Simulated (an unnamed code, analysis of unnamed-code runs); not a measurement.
# A defect in a sheet: Sn_S in monolayer ReS2, part 2 of 2

We look for the structure, spin, formation energy and gap states of neutral Sn_S in monolayer ReS2. Model: a cell of 48 host atoms with 1 S taken out and 1 Sn put in.

unnamed code; plane-wave PAW DFT, PBE; supercells relaxed in a periodic cell with vacuum, the primitive cell and the final single points with the Coulomb interaction cut along the normal.

So far, gap on the k-mesh (eV): step 4 (band edges against the vacuum level) 1.43.

## (5) Relaxing the neutral defect

Level of this step: plane-wave PAW DFT, PBE, fully periodic cell with vacuum; relaxation of a defect in a monolayer at fixed charge, a uniform background where charged; PAW set soft_1 (unnamed code).

Atoms start from random displacements, so no symmetry is imposed. The relaxation runs in a plain periodic cell, 17 Å high against 34 Å with the cut-off, with 14 Å between the perfect sheet and its image; that is cheaper, but a defect with a dipole feels the field of its images there. Several total moments are run in turn (0 without spin polarisation, the others held), because an open shell can settle in more than one spin state.

Input file q0.relax/input.yaml:

```yaml
crystal:
  lattice:
    - [13.0214917, 0.00684139, 0.0]
    - [-6.18615246, 11.21942633, 0.0]
    - [0.0, 0.0, 17.0]
  atoms:
    - { symbol: Re, position: [6.937e-05, -0.00018326, 0.49674212] }
    - { symbol: Re, position: [0.18789246, 0.43855036, 0.50325785] }
    - { symbol: Re, position: [0.48708004, 0.21336524, 0.49917766] }
    - { symbol: Re, position: [0.2008817, 0.22500182, 0.50082231] }
    - { symbol: S, position: [0.29594899, 0.12743914, 0.43038166] }
    - { symbol: S, position: [0.31085966, 0.3960537, 0.42036565] }
    - { symbol: S, position: [0.37710236, 0.04231363, 0.57963449] }
    - { symbol: S, position: [0.14568765, 0.06070226, 0.59235092] }
    - { symbol: S, position: [0.39201297, 0.31092804, 0.56961848] }
    - { symbol: S, position: [0.06443842, 0.14652373, 0.39709146] }
    - { symbol: S, position: [0.12352341, 0.29184336, 0.60290854] }
    - { symbol: S, position: [0.04227413, 0.37766482, 0.40764912] }
    - { symbol: Re, position: [6.937e-05, 0.49981674, 0.49674212] }
    - { symbol: Re, position: [0.18789246, 0.93855036, 0.50325785] }
    - { symbol: Re, position: [0.48708004, 0.71336524, 0.49917766] }
    - { symbol: Re, position: [0.2008817, 0.72500182, 0.50082231] }
    - { symbol: S, position: [0.29594899, 0.62743914, 0.43038166] }
    - { symbol: S, position: [0.31085966, 0.8960537, 0.42036565] }
    - { symbol: S, position: [0.37710236, 0.54231363, 0.57963449] }
    - { symbol: S, position: [0.14568765, 0.56070226, 0.59235092] }
    - { symbol: S, position: [0.39201297, 0.81092804, 0.56961848] }
    - { symbol: S, position: [0.06443842, 0.64652373, 0.39709146] }
    - { symbol: S, position: [0.12352341, 0.79184336, 0.60290854] }
    - { symbol: S, position: [0.04227413, 0.87766482, 0.40764912] }
    - { symbol: Re, position: [0.50006937, -0.00018326, 0.49674212] }
    - { symbol: Re, position: [0.68789246, 0.43855036, 0.50325785] }
    - { symbol: Re, position: [0.98708004, 0.21336524, 0.49917766] }
    - { symbol: Re, position: [0.7008817, 0.22500182, 0.50082231] }
    - { symbol: S, position: [0.79594899, 0.12743914, 0.43038166] }
    - { symbol: S, position: [0.81085966, 0.3960537, 0.42036565] }
    - { symbol: S, position: [0.87710236, 0.04231363, 0.57963449] }
    - { symbol: S, position: [0.64568765, 0.06070226, 0.59235092] }
    - { symbol: S, position: [0.89201297, 0.31092804, 0.56961848] }
    - { symbol: S, position: [0.56443842, 0.14652373, 0.39709146] }
    - { symbol: S, position: [0.62352341, 0.29184336, 0.60290854] }
    - { symbol: S, position: [0.54227413, 0.37766482, 0.40764912] }
    - { symbol: Re, position: [0.50006937, 0.49981674, 0.49674212] }
    - { symbol: Re, position: [0.68789246, 0.93855036, 0.50325785] }
    - { symbol: Re, position: [0.98708004, 0.71336524, 0.49917766] }
    - { symbol: Re, position: [0.7008817, 0.72500182, 0.50082231] }
    - { symbol: S, position: [0.79594899, 0.62743914, 0.43038166] }
    - { symbol: S, position: [0.81085966, 0.8960537, 0.42036565] }
    - { symbol: S, position: [0.87710236, 0.54231363, 0.57963449] }
    - { symbol: Sn, position: [0.64568765, 0.56070226, 0.59235092] }
    - { symbol: S, position: [0.89201297, 0.81092804, 0.56961848] }
    - { symbol: S, position: [0.56443842, 0.64652373, 0.39709146] }
    - { symbol: S, position: [0.62352341, 0.79184336, 0.60290854] }
    - { symbol: S, position: [0.54227413, 0.87766482, 0.40764912] }
basis:
  ecutwfc: 420
  xc_grid: 2
hamiltonian:
  xc: pbe
  pseudopotentials: { kind: paw, paw: { folder: soft_1 } }
kpoints:
  mp_grid: { grid: [2, 2, 1] }
scf:
  occupations: { method: fixed }
  max_iter: 80
output:
  forces: true
relax:
  f_tol: 0.02
  max_steps: 80
  random_displacement: { amplitude: 0.03, seed: 6985 }
```

Launch:

```sh
$ dft run input.yaml --threads 32 --pin off --max-ram 84787MiB --backend cuda --events-out ev --progress --plain --runs-dir out --max-vram 78GiB
```

Numbers of over 12 decimals in the logs are rounded to 6 here.

Output:

```text
[... repeated set-up lines and file paths are left out, and long positions are rounded to six places ...]
[...]
Crystal: 48 atoms, lattice volume = 2484.312 Å³
Basis set: ecut = 420 eV, 48545 PW (Γ), exchange–correlation on 180×180×240 points (8 copies of the dense FFT grid, shifted against one another)
Bands: 268, of which v1, the nominal top of the filled ones, is band 220 counted from 1 (219 counted from 0)
Symmetry: 1 space group operations
k-points: 4
[...]
SCF iter   1: F=—  HF=-207925.222943 eV  |F-HF|=—  |Δ(HF+E_count)|=         —  Δρ=2.81e-2  dr2=2.42e1  ethr=3.10e-3  ⟨swp⟩=5.2  Hψ=4379  notcnv=0  defer=168
[...]
SCF iter   2: F=—  HF=-207920.471486 eV  |F-HF|=—  |Δ(HF+E_count)|=    4.75e0  Δρ=1.56e-2  dr2=1.25e1  ethr=3.10e-3  ⟨swp⟩=3.8  Hψ=1845  notcnv=0  defer=171
[...]
SCF iter  13: F=-207918.906831 eV  HF=-207918.906834 eV  |F-HF|=2.69e-6  |Δ(HF+E_count)|=   2.86e-7  Δρ=1.57e-5  dr2=8.12e-6  ethr=2.27e-9  ⟨swp⟩=3.0  Hψ=3989  notcnv=0
SCF 1 converged in 13 iterations: F = -207918.906831 eV  dr2 = 8.12e-6
[...]
relax step   1: F+E_penalty+E_count = -207918.90683102 eV  Δ(F+E_penalty+E_count) = +0.000e0 eV  max|allowed force component| = 8.538e0 eV/Å  Δτ_max = 0.0000 Å  (13 SCF iters, dr2 threshold 1.00e-5 eV, accepted)
[...]
relax step   2: F+E_penalty+E_count = -207921.05685119 eV  Δ(F+E_penalty+E_count) = -2.150e0 eV  max|allowed force component| = 2.551e0 eV/Å  Δτ_max = 0.1908 Å  (26 SCF iters, dr2 threshold 1.00e-4 eV, accepted)
relax step   3: F+E_penalty+E_count = -207921.65999800 eV  Δ(F+E_penalty+E_count) = -6.031e-1 eV  max|allowed force component| = 2.124e0 eV/Å  Δτ_max = 0.1949 Å  (14 SCF iters, dr2 threshold 1.00e-4 eV, accepted)
[...]
relax step   4: F+E_penalty+E_count = -207922.07108095 eV  Δ(F+E_penalty+E_count) = -4.111e-1 eV  max|allowed force component| = 7.092e-1 eV/Å  Δτ_max = 0.1953 Å  (9 SCF iters, dr2 threshold 1.00e-4 eV, accepted)
[...]
SCF 5 converged in 8 iterations: F = -207922.220907 eV  dr2 = 3.55e-5
[...]
SCF 6 converged in 8 iterations: F = -207922.381701 eV  dr2 = 3.52e-5
[...]
SCF 7 converged in 7 iterations: F = -207922.454064 eV  dr2 = 7.97e-5
[...]
SCF 8 converged in 6 iterations: F = -207922.491849 eV  dr2 = 3.78e-5
[...]
SCF 9 converged in 8 iterations: F = -207922.462259 eV  dr2 = 9.87e-6
[...]
SCF 10 converged in 11 iterations: F = -207922.505882 eV  dr2 = 9.84e-8
[...]
SCF 11 converged in 8 iterations: F = -207922.506554 eV  dr2 = 7.04e-8
[...]
SCF 12 converged in 7 iterations: F = -207922.506808 eV  dr2 = 4.28e-8
[...]
SCF converged after 7 iterations
[...]
--- Relaxed structure (12 steps of the walk, 11 accepted, 0 SCFs on fresh bases) ---
  F+E_penalty+E_count = -207922.50680810 eV   max|allowed force component| = 5.728e-3 eV/Å
  atoms:
    - { symbol: Re, position: [-0.000887, -0.002435, 0.495666] }
    - { symbol: Re, position: [0.186448, 0.437752, 0.501832] }
    [... 6 atoms left out ...]
    - { symbol: S, position: [0.392712, 0.312187, 0.567345] }
    [... 16 atoms left out ...]
    - { symbol: Re, position: [0.689636, 0.450444, 0.502251] }
    [... 8 atoms left out ...]
    - { symbol: S, position: [0.626063, 0.299857, 0.602039] }
    [... 1 atom left out ...]
    - { symbol: Re, position: [0.496646, 0.498605, 0.491861] }
    [... 2 atoms left out ...]
    - { symbol: Re, position: [0.703430, 0.716484, 0.498727] }
    - { symbol: S, position: [0.801919, 0.630026, 0.424102] }
    [... 1 atom left out ...]
    - { symbol: S, position: [0.875081, 0.546384, 0.577910] }
    - { symbol: Sn, position: [0.613770, 0.542070, 0.635943] }
    - { symbol: S, position: [0.889217, 0.804353, 0.568607] }
    [... 1 atom left out ...]
    - { symbol: S, position: [0.623475, 0.782183, 0.602812] }
    [... 1 atom left out ...]
```

It took 13 s on 1 × NVIDIA GB200 with 32 threads of Arm Neoverse V2, shared host; peak memory 1.6 GiB.

In the next tables energies count from the displaced start, and moves from the positions in the input.

The steps of the relaxation:

| step | energy less that of the first step (eV) | largest force component (eV/Å) |
| --- | --- | --- |
| 1 | 0.0000 | 8.5383 |
| 2 | -2.1500 | 2.5508 |
| 3 | -2.7532 | 2.1240 |
| 4 | -3.1643 | 0.7092 |
| 5 | -3.3141 | 0.7831 |
| 6 | -3.4749 | 0.7216 |
| 7 | -3.5472 | 0.4809 |
| 8 | -3.5850 | 0.2219 |
| 9 | -3.5554 | 0.3762 |
| 10 | -3.5991 | 0.0530 |
| 11 | -3.5997 | 0.0302 |
| 12 | -3.6000 | 0.0057 |

Relaxation step 9 was tried and not accepted.

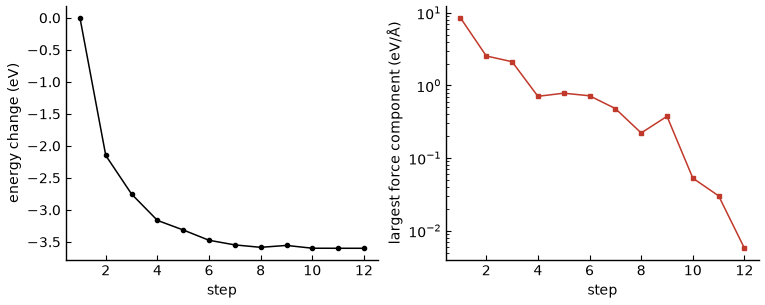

Energy and largest force along the relaxation.

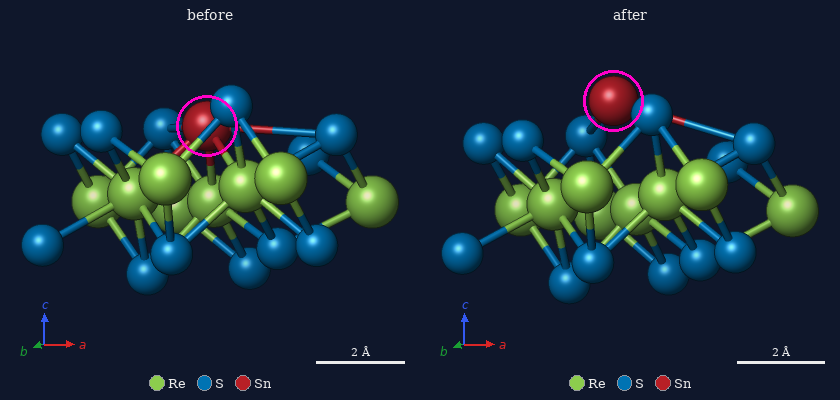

Before and after: the atoms that start within 5 Å of the centre. Sn44, which moves most, is ringed if it is among them.

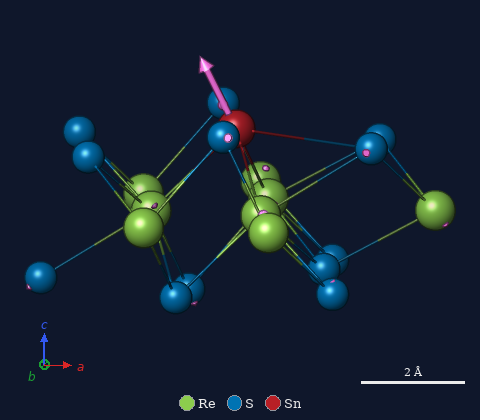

Displacements in the relaxation from the typed sites near the centre, exaggerated, the mean shift taken out; the longest in the cell stands for 0.83 Å.

The atoms that moved most (Å, from the sites as typed, ahead of the random displacement, the mean shift of all atoms taken out):

| atom | dx | dy | dz | length |
| --- | --- | --- | --- | --- |
| Sn44 | -0.303 | -0.208 | 0.742 | 0.828 |
| Re26 | -0.054 | 0.135 | -0.016 | 0.146 |
| Re40 | 0.083 | -0.094 | -0.034 | 0.130 |
| S41 | 0.059 | 0.031 | -0.105 | 0.125 |
| S47 | 0.056 | -0.107 | 0.000 | 0.121 |
| S35 | -0.019 | 0.092 | -0.013 | 0.095 |
| Re37 | -0.040 | -0.012 | -0.082 | 0.092 |
| S43 | -0.054 | 0.047 | -0.028 | 0.077 |

The atoms nearest to the centre after the run:

| atom | distance (Å) |
| --- | --- |
| Sn44 | 0.827 |
| Re26 | 2.334 |
| Re40 | 2.374 |
| Re37 | 2.414 |
| S47 | 2.993 |
| S43 | 3.090 |
| S45 | 3.227 |
| S35 | 3.231 |

All neutral relaxations:

| moment (μB) | filling | outcome | structures computed | largest displacement from the input (Å) | added thickness (Å) | time |
| --- | --- | --- | --- | --- | --- | --- |
| 0 | fixed | converged | 12 | 0.83 | 0.62 | 13 s |
| 2 | smeared | converged | 8 | 0.71 | 0.56 | 20 s |

With the common shift of the atoms taken out, the largest displacement is 0.83 Å, and the sheet with its defect is 0.62 Å thicker than the perfect one.

## (6) Energies and states on the vacuum scale

Single points with the cut-off give energies without the images along the normal, and levels against the vacuum; the images in the plane remain.

The cell differs from the one that the last finished run ended in (c 17.000 → 34.000 Å).

Input file q0.point.pbe/input.yaml:

```yaml
crystal:
  lattice:
    - [13.0214917, 0.00684139, 0.0]
    - [-6.18615246, 11.21942633, 0.0]
    - [0.0, 0.0, 34.0]
  atoms:
    - { symbol: Re, position: [-0.00088655, -0.00243479, 0.49783281] }
    - { symbol: Re, position: [0.18644839, 0.43775193, 0.50091605] }
[... 23 atom lines left out ...]
    - { symbol: Re, position: [0.6896355, 0.45044359, 0.50112574] }
[... 10 atom lines left out ...]
    - { symbol: Re, position: [0.4966458, 0.49860491, 0.49593067] }
[... 2 atom lines left out ...]
    - { symbol: Re, position: [0.70342983, 0.7164841, 0.49936355] }
[... 2 atom lines left out ...]
    - { symbol: S, position: [0.87508053, 0.54638387, 0.53895523] }
    - { symbol: Sn, position: [0.61377006, 0.54206963, 0.56797158] }
[... 2 atom lines left out ...]
    - { symbol: S, position: [0.62347453, 0.78218303, 0.55140576] }
    - { symbol: S, position: [0.54635995, 0.87955034, 0.45439038] }
  periodic: [true, true, false]
basis:
  ecutwfc: 420
  xc_grid: 2
hamiltonian:
  xc: pbe
  pseudopotentials: { kind: paw, paw: { folder: soft_1 } }
kpoints:
  mp_grid: { grid: [2, 2, 1] }
scf:
  occupations: { method: fixed }
  max_iter: 80
output:
  forces: true
  eigenvalues: true
  eigenstates: { localisation: true }
  populations: true
  band_densities: [{ bands: [v1, v1] }, { bands: [c1, c1] }]
  dos: { e_range: [-4, 4], de: 0.05, method: smearing }
  write_density: true
  write_potential: true
  volumetric_format: npy
checkpoint:
  write: "../q0.point.pbe.run"
  compress: false
  write_wavefunctions: false
  write_every: 100000
```

Output:

```text
[...]
Crystal: 48 atoms, lattice volume = 4968.624 Å³
Basis set: ecut = 420 eV, 97057 PW (Γ), exchange–correlation on 180×180×480 points (8 copies of the dense FFT grid, shifted against one another)
Bands: 268, of which v1, the nominal top of the filled ones, is band 220 counted from 1 (219 counted from 0)
[...]
k-points: 4
[...]
SCF iter  17: F=—  HF=-207922.506106 eV  |F-HF|=—  |Δ(HF+E_count)|=   1.64e-7  Δρ=2.19e-6  dr2=8.03e-7  ethr=2.24e-10  ⟨swp⟩=3.0  Hψ=1830  notcnv=0  defer=183
SCF iter  18: F=-207922.506106 eV  HF=-207922.506106 eV  |F-HF|=1.41e-8  |Δ(HF+E_count)|=   4.37e-8  Δρ=6.94e-7  dr2=4.09e-8  ethr=2.27e-11  ⟨swp⟩=36.2  Hψ=15953  notcnv=0
SCF 1 converged in 18 iterations: F = -207922.506106 eV  dr2 = 4.09e-8
[...]
SCF converged after 18 iterations
Free energy (F): -207922.506106 eV
[...]
Fermi energy:    -5.248375 eV
[...]
--- Löwdin populations: 48 sites ---
[...]
spilling = 0.008768 (of n_electrons = 440.000000)
--- Band densities, each state counted as filled ---
[...]
```

The job ended after 7.5 s (1 × NVIDIA GB200 with 32 threads; peak memory 4.7 GiB).

With the cut-off the largest force on the relaxed structure is 0.008 eV/Å, so the structure stays at rest.

States next to the filling edge at the first k-point, on the run's own zero (eigenstates.tsv). The participation number counts the atoms that a state is spread over, of 48; bands count from 0.

| spin | band | energy (eV) | occupation | participation | largest share on | share |
| --- | --- | --- | --- | --- | --- | --- |
| both | 214 | -6.078 | 2.00 | 26.8 | Re37 | 0.09 |
| both | 215 | -6.031 | 2.00 | 33.9 | Re14 | 0.06 |
| both | 216 | -5.993 | 2.00 | 23.3 | Re26 | 0.10 |
| both | 217 | -5.826 | 2.00 | 25.9 | Re37 | 0.09 |
| both | 218 | -5.666 | 2.00 | 27.5 | Re40 | 0.06 |
| both | 219 | -5.337 | 2.00 | 10.9 | Re37 | 0.24 |
| both | 220 | -4.684 | 0.00 | 13.5 | Re40 | 0.16 |
| both | 221 | -4.231 | 0.00 | 23.1 | Re14 | 0.09 |
| both | 222 | -4.078 | 0.00 | 26.4 | Re14 | 0.07 |
| both | 223 | -4.006 | 0.00 | 26.7 | Re38 | 0.08 |
| both | 224 | -3.913 | 0.00 | 20.4 | Re25 | 0.11 |

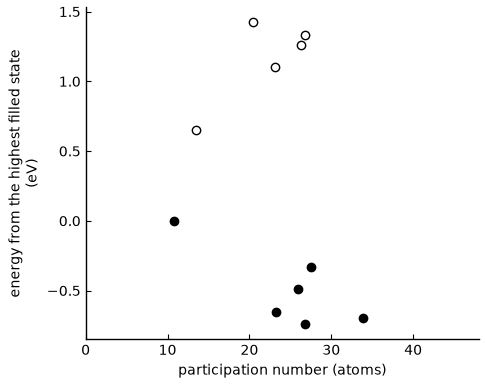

States next to the filling edge at the first k-point: energy against spread. Filled marks are occupied, open marks empty.

Under PBE at the first k-point of a 2×2×1 Γ-centred mesh, the highest filled state is spread over 11 of 48 atoms, and the lowest empty one, 0.65 eV above it, is spread over 13 of 48 atoms.

Formation energy from total energies, with S (S12 rings, Pnnm; not the stable S8 form) and Sn (alpha-Sn (diamond)) as references:

| total moment (μB) | formation energy (eV) |
| --- | --- |
| 0 | 2.43 |
| 2 | 2.68 |

At the limits that the elements set: 1.54 eV (Re-rich) and 2.43 eV (S-rich); other compounds of these elements are not counted.

Levels in the gap that spread over about a quarter of the atoms at most (wider ones, and those within about 0.1 eV of an edge, are left out):

| spin | occupation | above the perfect sheet's valence top (eV) | atoms it spreads over |
| --- | --- | --- | --- |
| both | 2.00 | 0.48 | 10.9 |
| both | 0.00 | 1.13 | 13.5 |

## (7) Outcome

| Item | Value |
| --- | --- |
| valence top of the perfect sheet below vacuum | 5.82 eV |
| gap of the perfect sheet (PBE), on this mesh alone | 1.43 eV |
| largest displacement, common shift taken out | 0.83 Å |
| atoms nearest to the centre | Sn 0.83, Re 2.33, Re 2.37, Re 2.41, S 2.99, S 3.09 Å |
| formation energy, elements as references (PBE) | 2.43 eV |
| moment of the lowest state among those obtained | 0 μB |
| levels over 0.1 eV inside the gap, on about a quarter of the atoms or fewer | 2 |
| further levels over 0.1 eV inside the gap, spread wider | 1 |

Under PBE the neutral defect costs 2.43 eV against the perfect sheet and the elements' reference phases, lowest with the moment held at 0 μB; the state with 2 μB lies 0.26 eV higher. 2 localised Kohn–Sham levels lie inside the gap, counting those on about a quarter of the atoms or fewer and clear of the band edges; the highest filled one is 0.48 eV above the valence top; the lowest empty one is 0.30 eV below the conduction bottom. 1 more level lies inside the gap, spread over more atoms. What this leaves open: the images lie 12.8 Å apart in the plane; semilocal functionals make the gap too small and spread bound carriers; Kohn–Sham levels are not transition levels, and excitons, strong in sheets, are left out; spin–orbit coupling, which matters for the heavy atoms here, is left out; a free-standing sheet, no substrate.

[Logs are printed without paths, hosts, clocks, repeated set-up lines and the standing remarks that a program may print on its own settings, such as how far it seeks lower states.]

[Hosts, paths, dates, database ids (printed as entryN), source tags and the programs' standing remarks are cut or masked in the printed files.]

[Maps of the electrostatic potential energy from the unnamed code leave out the sawtooth potential of an applied field or a dipole correction, so their vacuum need not be flat.]
